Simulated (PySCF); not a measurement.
**CH3F (fluoromethane) at PBE/def2-TZVPP**

Aim: the energy change on altering one bond length of CH3F (fluoromethane) at PBE/def2-TZVPP, from 2 runs. Input form: a Python script.

The results are computed with PySCF 2.14.0.

1 further run of the same task is left out (set aside as unsound or not needed).

**Measured values to compare with.**

From NIST CCCBDB, for the gas: dipole moment 1.85 D.

The results are compared with them further down.

## (1) The system as given

CH3F has 5 atoms, charge 0, and is taken as a singlet. SMILES: `CF`. The coordinates come from a PBE0-D4/def2-TZVP relaxation.

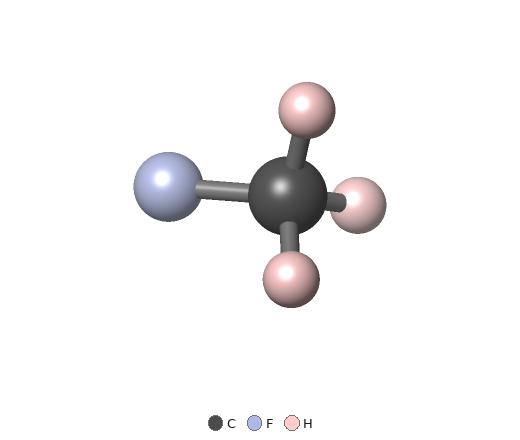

The structure, seen from a chosen angle (carbon dark grey, fluorine light blue, hydrogen pink).

## (2) A single-point energy at PBE/def2-TZVPP

The input, input.py:

```python
from pyscf import gto, dft

mol = gto.M(
    atom='''
C     -0.050700     0.032900     0.007800
F      1.094100    -0.710500    -0.168600
H     -0.918700    -0.626900    -0.058000
H     -0.104800     0.796000    -0.772000
H     -0.019800     0.508500     0.990700
''',
    max_memory=1860,
    basis='def2-tzvpp',
    verbose=3,
)

calc0 = dft.RKS(mol)
calc0.xc = 'pbe'
calc0.conv_tol = 1e-10
calc0.grids.level = 5
calc0.kernel()
if not calc0.converged:
    calc0 = calc0.newton().run(calc0.mo_coeff, calc0.mo_occ)

e_tot = calc0.e_tot
print(f'total energy: {e_tot:.8f} hartree')
```

The run is started by

```console
$ OMP_NUM_THREADS=1 python input.py
```

Standard output:

```text
converged SCF energy = -139.647568902852
total energy: -139.64756890 hartree
```

Wall time 15 s (1 thread of Arm Neoverse N1, shared host); peak memory 0.51 GiB.

## (3) The distorted shape, same level

The input, run.py:

```python
from pyscf import gto, dft

mol = gto.Mole()
mol.atom = '''
C   -0.034471  -0.196017   0.241726
F    1.110329  -0.939417   0.065326
H   -0.902471  -0.855817   0.175926
H   -0.104800   0.796000  -0.772000
H   -0.003571   0.279583   1.224626
'''
mol.spin = 0
mol.max_memory = 1860
mol.basis = 'def2-tzvpp'
mol.verbose = 3
mol.charge = 0
mol.build()

myscf = dft.RKS(mol)
myscf.xc = 'pbe'
myscf.conv_tol = 1e-10
myscf.grids.level = 5
myscf.kernel()
if not myscf.converged:
    myscf = myscf.newton().run(myscf.mo_coeff, myscf.mo_occ)

e_tot = myscf.e_tot
print('Final energy', e_tot)
```

The run is started by

```console
$ OMP_NUM_THREADS=1 python run.py
```

Standard output:

```text
converged SCF energy = -139.61447185394
Final energy -139.61447185393996
```

Wall time 17 s (1 thread of Arm Neoverse N1, shared host); peak memory 0.51 GiB.

## (4) What came out

Level: PBE/def2-TZVPP.

```
                                                         quantity          value
                                        first shape: total energy  -139.64757 Eh
                                       first shape: dipole moment         1.67 D
                                         first shape: HOMO energy       -7.94 eV
                                         first shape: LUMO energy        0.83 eV
                                       first shape: HOMO–LUMO gap        8.77 eV
                                    distorted shape: total energy  -139.61447 Eh
                                   distorted shape: dipole moment         1.51 D
                                     distorted shape: HOMO energy       -7.65 eV
                                     distorted shape: LUMO energy       -0.20 eV
                                   distorted shape: HOMO–LUMO gap        7.45 eV
energy change with the C1–H4 bond stretched from 1.092 to 1.420 Å       0.901 eV
```

What this shows: With the C1–H4 bond stretched from 1.092 to 1.420 Å the energy rises by 0.90 eV (20.8 kcal/mol). The first shape isn't relaxed at this level, so the change isn't measured from a minimum. Mulliken charges (first shape) run from -0.22 on F2 to +0.10 on H3; they depend strongly on the basis. Experiment gives 1.85 D for the dipole moment (NIST CCCBDB), so the computed value is 0.18 D (10 %) too low.
